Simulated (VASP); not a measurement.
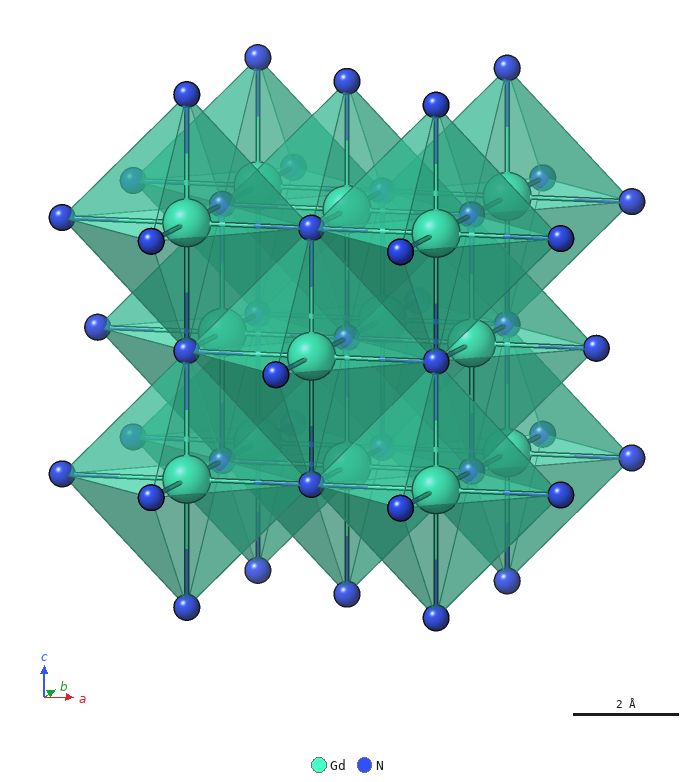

*The structure as given in the input (polyhedral view of the cell 4 times as large as that of the calculation, set on its symmetry axes, seen slightly off an axis; polyhedra are completed across the faces of the cell). An atom can appear more than once, as a periodic image.*

# GdN: geometry relaxation (part 1 of 2)

System: GdN (Fm-3m, 2 atoms in the cell).
Method: Kohn-Sham DFT of a periodic cell, PBE, VASP PAW PBE potentials, recommended, spin-polarised (VASP 6.6.1).

The structure derives from an entry of the Crystallography Open Database.

## OSZICAR
```
N       E                     dE             d eps       ncg     rms          rms(c)
DAV:   1     0.139193112024E+03    0.13919E+03   -0.95629E+03 10106   0.718E+03
DAV:   2     0.158618972781E+01   -0.13761E+03   -0.12175E+03 10093   0.418E+02
DAV:   3    -0.217888482759E+02   -0.23375E+02   -0.22458E+02 11789   0.160E+02
DAV:   4    -0.241320774811E+02   -0.23432E+01   -0.23187E+01 15163   0.410E+01
DAV:   5    -0.242528463383E+02   -0.12077E+00   -0.12048E+00 14424   0.991E+00    0.415E+01
DAV:   6    -0.227135018533E+02    0.15393E+01   -0.21013E+01 12672   0.122E+02    0.579E+01
DAV:   7    -0.231100853973E+02   -0.39658E+00   -0.23158E+00 13469   0.148E+01    0.515E+01
DAV:   8    -0.231990440636E+02   -0.88959E-01   -0.20059E-01 13717   0.156E+01    0.352E+01
DAV:   9    -0.232390297027E+02   -0.39986E-01   -0.85786E-02 12144   0.484E+00    0.232E+01
DAV:  10    -0.232176981377E+02    0.21332E-01   -0.15187E-01 13784   0.770E+00    0.651E+00
DAV:  11    -0.232222986007E+02   -0.46005E-02   -0.42503E-02 14264   0.224E+00    0.352E+00
DAV:  12    -0.232210441425E+02    0.12545E-02   -0.61851E-03 15355   0.873E-01    0.304E+00
DAV:  13    -0.232202796956E+02    0.76445E-03   -0.45207E-03 11906   0.212E+00    0.118E+00
DAV:  14    -0.232205860034E+02   -0.30631E-03   -0.10343E-03 14490   0.698E-01    0.603E-01
DAV:  15    -0.232205065702E+02    0.79433E-04   -0.23794E-04 14157   0.162E-01    0.467E-01
DAV:  16    -0.232204297044E+02    0.76866E-04   -0.35230E-04 13124   0.177E-01    0.216E-01
DAV:  17    -0.232204340360E+02   -0.43316E-05   -0.38286E-05 13752   0.637E-02    0.139E-01
DAV:  18    -0.232204353856E+02   -0.13496E-05   -0.18316E-06 13840   0.283E-02    0.178E-02
DAV:  19    -0.232204352365E+02    0.14903E-06   -0.29200E-07  8791   0.178E-02    0.281E-02
DAV:  20    -0.232204351842E+02    0.52309E-07   -0.28291E-07  7699   0.921E-03
   1 F= -.23220435E+02 E0= -.23220441E+02  d E =-.232204E+02  mag=     7.0000
       N       E                     dE             d eps       ncg     rms          rms(c)
DAV:   1    -0.232218381154E+02   -0.14029E-02   -0.13692E-02 10593   0.430E+00    0.245E+00
DAV:   2    -0.232207971707E+02    0.10409E-02   -0.24164E-03 11460   0.249E+00    0.755E-01
DAV:   3    -0.232205136267E+02    0.28354E-03   -0.55983E-04 13173   0.993E-01    0.542E-01
DAV:   4    -0.232204680783E+02    0.45548E-04   -0.15911E-04 14860   0.288E-01    0.295E-01
DAV:   5    -0.232204582556E+02    0.98227E-05   -0.21696E-05 15177   0.788E-02    0.275E-01
DAV:   6    -0.232204350611E+02    0.23194E-04   -0.61780E-05 14568   0.162E-01    0.829E-02
DAV:   7    -0.232204359226E+02   -0.86154E-06   -0.25051E-05 14303   0.658E-02    0.355E-02
DAV:   8    -0.232204360434E+02   -0.12079E-06   -0.31079E-06 11608   0.128E-02    0.239E-02
DAV:   9    -0.232204355264E+02    0.51706E-06   -0.94662E-07 11221   0.251E-02    0.266E-02
DAV:  10    -0.232204355079E+02    0.18447E-07   -0.24035E-07  7475   0.702E-03
   2 F= -.23220436E+02 E0= -.23220441E+02  d E =-.323690E-06  mag=     7.0000
       N       E                     dE             d eps       ncg     rms          rms(c)
DAV:   1    -0.232207655253E+02   -0.33000E-03   -0.31107E-03 10536   0.204E+00    0.114E+00
DAV:   2    -0.232205302093E+02    0.23532E-03   -0.54904E-04 11676   0.121E+00    0.355E-01
DAV:   3    -0.232204655152E+02    0.64694E-04   -0.12688E-04 13138   0.486E-01    0.248E-01
DAV:   4    -0.232204549280E+02    0.10587E-04   -0.37877E-05 14892   0.146E-01    0.140E-01
DAV:   5    -0.232204530250E+02    0.19030E-05   -0.49839E-06 14559   0.329E-02    0.127E-01
DAV:   6    -0.232204479049E+02    0.51201E-05   -0.13137E-05 14534   0.740E-02    0.379E-02
DAV:   7    -0.232204480842E+02   -0.17925E-06   -0.55574E-06 13932   0.332E-02    0.176E-02
DAV:   8    -0.232204482399E+02   -0.15567E-06   -0.69803E-07  7435   0.629E-03    0.126E-02
DAV:   9    -0.232204482558E+02   -0.15974E-07   -0.27876E-07  7372   0.130E-02
   3 F= -.23220448E+02 E0= -.23220454E+02  d E =-.130716E-04  mag=     7.0000
```

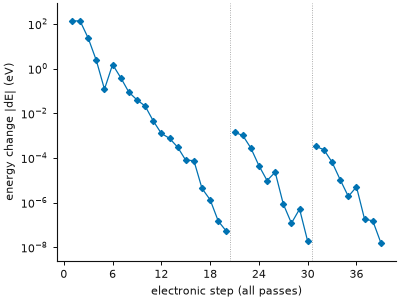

*Convergence of the self-consistent field: energy change |dE| against the electronic step. Each stretch between dotted lines is the SCF of one geometry step of a relaxation.*

The 3 ionic steps take 9 to 20 electronic steps each. The density is held fixed in the first few steps, and dE rises again when its update begins.

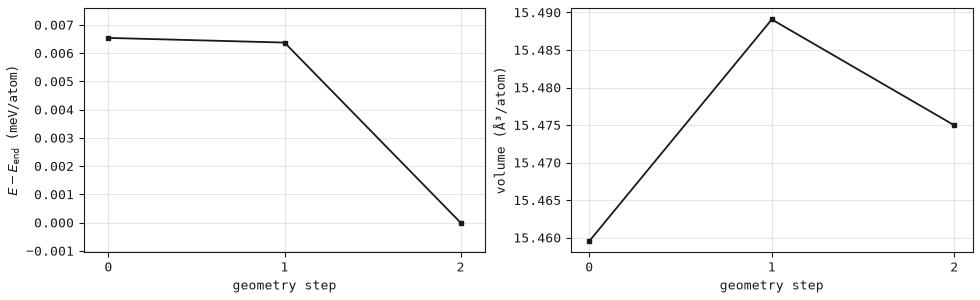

*Progress of the relaxation, step by step (steps are counted from 0).*

Over 2 geometry steps the energy falls by next to nothing (0.0 meV per atom). All forces vanish by symmetry, so only the cell relaxes. No atom moves by more than 0.005 Å relative to the cell. The volume changes by +0.1 %, with a = b = c 4.982 → 4.984 Å (0.0 %). The space group stays Fm-3m (No. 225).

## Parts of OUTCAR
```
AMIX = 0.2
   AMIX_MAG = 0.8
   EDIFF = 1E-7
   EDIFFG = -0.005
   ENCUT = 600
   GGA = PE
   IBRION = 2
   ISIF = 3
   ISMEAR = 1
   ISPIN = 2
   LASPH = T
   LORBIT = 11
   LREAL = F
   NELM = 150
   NSW = 90
   PREC = Accurate

 ion  position               nearest neighbor table
   1  0.000  0.000  0.000-   2 2.49   2 2.49   2 2.49   2 2.49   2 2.49   2 2.49
   2  0.500  0.500  0.500-   1 2.49   1 2.49   1 2.49   1 2.49   1 2.49   1 2.49

  LATTYP: Found a face centered cubic cell.
 ALAT       =     4.9822888930

  Lattice vectors:

 A1 = (   0.0000000000,   2.4911444465,   2.4911444465)
 A2 = (   2.4911444465,   0.0000000000,   2.4911444465)
 A3 = (   2.4911444465,   2.4911444465,   0.0000000000)

Analysis of symmetry for initial positions (statically):
=====================================================================
 Subroutine PRICEL returns:
 Original cell was already a primitive cell.

 Routine SETGRP: Setting up the symmetry group for a
 face centered cubic supercell.

 Subroutine GETGRP returns: Found 48 space group operations
 (whereof 48 operations were pure point group operations)
 out of a pool of 48 trial point group operations.

The static configuration has the point symmetry O_h .

Analysis of symmetry for dynamics (positions and initial velocities):
=====================================================================
 Subroutine PRICEL returns:
 Original cell was already a primitive cell.

 Routine SETGRP: Setting up the symmetry group for a
 face centered cubic supercell.

 Subroutine GETGRP returns: Found 48 space group operations
 (whereof 48 operations were pure point group operations)
 out of a pool of 48 trial point group operations.

The dynamic configuration has the point symmetry O_h .

Analysis of structural, dynamic, and magnetic symmetry:
=====================================================================
 Subroutine PRICEL returns:
 Original cell was already a primitive cell.

 Routine SETGRP: Setting up the symmetry group for a
 face centered cubic supercell.

 Subroutine GETGRP returns: Found 48 space group operations
 (whereof 48 operations were pure point group operations)
 out of a pool of 48 trial point group operations.

The overall configuration has the point symmetry O_h .

 Subroutine INISYM returns: Found 48 space group operations
 (whereof 48 operations are pure point group operations),
 and found     1 'primitive' translations

----------------------------------------------------------------------------------------

                                     Primitive cell

  volume of cell :      30.9191

  direct lattice vectors                    reciprocal lattice vectors
     0.000000000  2.491144446  2.491144446    -0.200710963  0.200710963  0.200710963
     2.491144446  0.000000000  2.491144446     0.200710963 -0.200710963  0.200710963
     2.491144446  2.491144446  0.000000000     0.200710963  0.200710963 -0.200710963

  length of vectors
     3.523010262  3.523010262  3.523010262     0.347641585  0.347641585  0.347641585

  position of ions in fractional coordinates (direct lattice)
     0.000000000  0.000000000  0.000000000
     0.500000000  0.500000000  0.500000000

  ion indices of the primitive-cell ions
   primitive index   ion index
                 1           1
                 2           2

----------------------------------------------------------------------------------------

 KPOINTS: k-points

Automatic generation of k-mesh.
 Grid dimensions read from file:
 generate k-points for:   14   14   14

 Generating k-lattice:

  Cartesian coordinates                     Fractional coordinates (reciprocal lattice)
    -0.014336497  0.014336497  0.014336497     0.071428571  0.000000000  0.000000000
     0.014336497 -0.014336497  0.014336497     0.000000000  0.071428571  0.000000000
     0.014336497  0.014336497 -0.014336497     0.000000000  0.000000000  0.071428571

  Length of vectors
     0.024831542  0.024831542  0.024831542

  Shift w.r.t. Gamma in fractional coordinates (k-lattice)
     0.000000000  0.000000000  0.000000000

 Subroutine IBZKPT returns following result:
 ===========================================

 Found    104 irreducible k-points:

 Following reciprocal coordinates:
            Coordinates               Weight
  0.000000  0.000000  0.000000      1.000000
  0.071429  0.000000  0.000000      8.000000
  0.142857  0.000000  0.000000      8.000000
  0.214286  0.000000  0.000000      8.000000
  0.285714  0.000000  0.000000      8.000000
  0.357143  0.000000  0.000000      8.000000
  0.428571  0.000000  0.000000      8.000000
  0.500000  0.000000  0.000000      4.000000
  0.071429  0.071429  0.000000      6.000000
  0.142857  0.071429  0.000000     24.000000
  0.214286  0.071429  0.000000     24.000000
  0.285714  0.071429  0.000000     24.000000
  0.357143  0.071429  0.000000     24.000000
  0.428571  0.071429  0.000000     24.000000
  0.500000  0.071429  0.000000     24.000000
 -0.428571  0.071429  0.000000     24.000000
 -0.357143  0.071429  0.000000     24.000000
 -0.285714  0.071429  0.000000     24.000000
 -0.214286  0.071429  0.000000     24.000000
 -0.142857  0.071429  0.000000     24.000000
 -0.071429  0.071429  0.000000     12.000000
  0.142857  0.142857  0.000000      6.000000
  0.214286  0.142857  0.000000     24.000000
  0.285714  0.142857  0.000000     24.000000
 [... further k-points ...]
   k-points           NKPTS =    104   k-points in BZ     NKDIM =    104   number of bands    NBANDS=     19
   number of dos      NEDOS =    301   number of ions     NIONS =      2
   total plane-waves  NPLWV =  21952
   dimension x,y,z NGX =    28 NGY =   28 NGZ =   28
   dimension x,y,z NGXF=    56 NGYF=   56 NGZF=   56
   ions per type =               1   1
   NGX,Y,Z   is equivalent  to a cutoff of  13.21, 13.21, 13.21 a.u.
   NGXF,Y,Z  is equivalent  to a cutoff of  26.43, 26.43, 26.43 a.u.
 SYSTEM =  unknown system
   PREC   = accura    normal or accurate (medium, high low for compatibility)
   ISTART =      0    job   : 0-new  1-cont  2-samecut
   ICHARG =      2    charge: 1-file 2-atom 10-const
   ISPIN  =      2    spin polarized calculation?
   LNONCOLLINEAR =      F non collinear calculations
   LSORBIT =      F    spin-orbit coupling
   LASPH  =      T    aspherical Exc in radial PAW
   ENCUT  =  600.0 eV  44.10 Ry    6.64 a.u.   7.04  7.04  7.04*2*pi/ulx,y,z
   NELM   =    150;   NELMIN=  2; NELMDL= -5     # of ELM steps
   EDIFF  = 0.1E-06   stopping-criterion for ELM
   LREAL  =      F    real-space projection
   EDIFFG = -.5E-02   stopping-criterion for IOM
   NSW    =     90    number of steps for IOM
   IBRION =      2    ionic relax: 0-MD 1-quasi-New 2-CG
   NFREE  =      1    steps in history (QN), initial steepest desc. (CG)
   ISIF   =      3    stress and relaxation
   ISYM   =      2    0-nonsym 1-usesym 2-fastsym
   POTIM  = 0.5000    time-step for ionic-motion
   TEBEG  =    0.0;   TEEND  =   0.0 temperature during run
   PSTRESS=    0.0 pullay stress
   NELECT =      23.0000    total number of electrons
   NUPDOWN=      -1.0000    fix difference up-down
   EMIN   =  10.00;   EMAX   =-10.00  energy-range for DOS
   EFERMI =   0.00;   METHOD = LEGACY
   ISMEAR =     1;   SIGMA  =   0.10  broadening in eV -4-tet -1-fermi 0-gaus
   EFERMI_NEDOS =   21; number of points for ismear=-14 and -15
   IALGO  =     38    algorithm
   IMIX   =      4    mixing-type and parameters
     AMIX     =   0.20;   BMIX     =  0.00
     AMIX_MAG =   0.80;   BMIX_MAG =  0.00
  volume/ion in A,a.u.               =      15.46       104.33
  Fermi-wavevector in a.u.,A,eV,Ry     =   1.483344  2.803114 29.937025  2.200309
  Thomas-Fermi vector in A             =   2.597017
   LORBIT       =     11    0 simple, 1 ext, 2 COOP (PROOUT), +10 PAW based schemes
   GGA     = PE    functional components
   LHFCALC =     F    Hartree Fock is set to
   AEXX    =    0.0000 exact exchange contribution
   IVDW    =     0    specifies the selected vdW correction
   LEPSILON=     F    determine dielectric tensor
   LRPA    =     F    only Hartree local field effects (RPA)
 conjugate gradient relaxation of ions
 spin polarized calculation
 Methfessel and Paxton  Order N= 1 SIGMA  =   0.10
  energy-cutoff  :      600.00
  volume of cell :       30.92
 maximum number of plane-waves:      1056
   NGX = 15   NGY = 15   NGZ = 15

--------------------------------------- Ionic step        1  -------------------------------------------

 number of electron      23.0000006 magnetization       7.0000428

 Free energy of the ion-electron system (eV)
  ---------------------------------------------------
  ext. energy  EPLUGINS =         0.00000000
  ---------------------------------------------------
  free energy    TOTEN  =       -23.22043518 eV

  energy without entropy =      -23.22045375  energy(sigma->0) =      -23.22044137

------------------------ aborting loop because EDIFF is reached ----------------------------------------

  FORCE on cell =-STRESS in cart. coord.  units (eV):
  Direction    XX          YY          ZZ          XY          YZ          ZX
  --------------------------------------------------------------------------------------
  -------------------------------------------------------------------------------------
  Total        0.0263757      0.0263757      0.0263757      0.0000000      0.0000000     -0.0000000
  in kB        1.3667439      1.3667439      1.3667439      0.0000000      0.0000000     -0.0000000
  external PRESSURE =       1.3667439 kB  Pullay stress =       0.0000000 kB

 VOLUME and BASIS-vectors are now :
 -----------------------------------------------------------------------------
  energy-cutoff  :      600.00
  volume of cell :       30.92
      direct lattice vectors                 reciprocal lattice vectors
     0.000000000  2.491144446  2.491144446    -0.200710963  0.200710963  0.200710963
     2.491144446  0.000000000  2.491144446     0.200710963 -0.200710963  0.200710963
     2.491144446  2.491144446  0.000000000     0.200710963  0.200710963 -0.200710963

 POSITION                                       TOTAL-FORCE (eV/Angst)
 -----------------------------------------------------------------------------------
      0.00000      0.00000      0.00000         0.000000      0.000000      0.000000
      2.49114      2.49114      2.49114         0.000000      0.000000      0.000000
```

The PBE cell relaxation behind this (2 atoms in its input) took 72 s on 4 MPI ranks of Intel Xeon 6975P-C (Granite Rapids). Command: `mpirun -np 4 vasp_std > vasp.out`. The host was shared, so the time is rough.
